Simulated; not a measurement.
```xyz
24
Lattice="6.4430 0.0000 0.0000 -3.2215 5.5798 0.0000 0.0000 0.0000 21.6900" Properties=species:S:1:pos:R:3 pbc="T T T"
Rb    3.2215    1.8599   18.0749
Rb    0.0000    0.0000   10.8450
Rb    0.0000    3.7199    3.6151
Rb    3.2215    1.8599    8.9933
Rb    0.0000    3.7199   16.2235
Rb    0.0000    0.0000    1.7634
Rb    0.0000    0.0000   19.9266
Rb    3.2215    1.8599    5.4665
Rb    0.0000    3.7199   12.6967
Sb    3.2215    1.8599   12.5895
Sb    0.0000    3.7199   19.8197
Sb    0.0000    0.0000    5.3596
Sb    0.0000    0.0000   16.3304
Sb    3.2215    1.8599    1.8703
Sb    0.0000    3.7199    9.1005
Au    3.2215    3.7199   14.4601
Au    3.2215    0.0000    0.0000
Au    0.0000    1.8599    7.2299
Au    1.6107    0.9300   14.4601
Au    1.6108    4.6498    7.2299
Au   -1.6107    2.7899    0.0000
Au    4.8322    0.9300   14.4601
Au    1.6107    2.7899    0.0000
Au   -1.6107    4.6498    7.2299
```

Space group R-3m; not relaxed (largest force 0.8 eV/Å); the calculation finds a residual pressure of about 3 GPa at this fixed cell.

These are results of DFT PBE, scalar-relativistic, plane waves, PAW, not measurements.

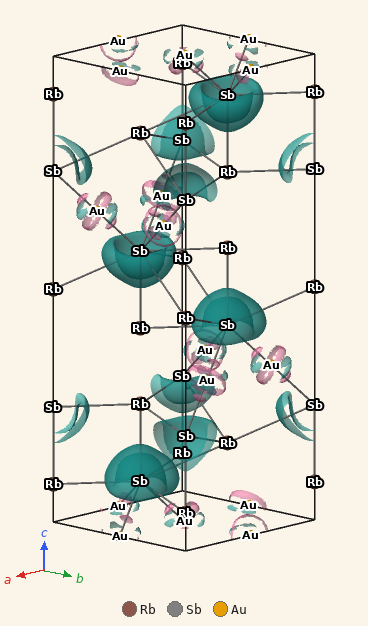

Rb$_{3}$Sb$_{2}$Au$_{3}$. Density of the crystal less the densities of its Rb sublattice and of the rest (Sb and Au), each computed alone with the atoms in place (the rest with spin, the Rb sublattice without): teal surfaces at +0.015 and pink ones at −0.015 e/Å³, in the conventional cell seen at an oblique angle (the regions close to the nuclei are left out). Cores are masked to 1.0 Å (Rb), 0.9 Å (Sb) and 0.9 Å (Au).

In a PAW calculation such maps are meaningful between the atoms, not at the nuclei.

> Which way does charge flow, and where does it go?

Over the whole cell, outside the masked cores, the largest gain, 0.02 e/Å³, lies 1.3 Å from an antimony nucleus, and the largest loss lies at the edge of the masked core of Au. About 0.3 e is rearranged for each Rb atom. By Bader's partition Rb carries +0.75 e, so it gives electrons to the rest.

> How much energy binds the Rb sublattice to the rest, with both frozen?

E(crystal) − E(Rb sublattice) − E(rest) is −2.5 eV for each Rb atom (negative: bound). The references are the frozen sublattices, not the elements, so this isn't a formation energy. A moment in a sublattice run without spin would make it less negative.

Run times: 60 s (whole crystal), 110 s (the rest) and 16 s (sublattice Rb), on 2 threads of Arm Neoverse V1, with other jobs on the host.
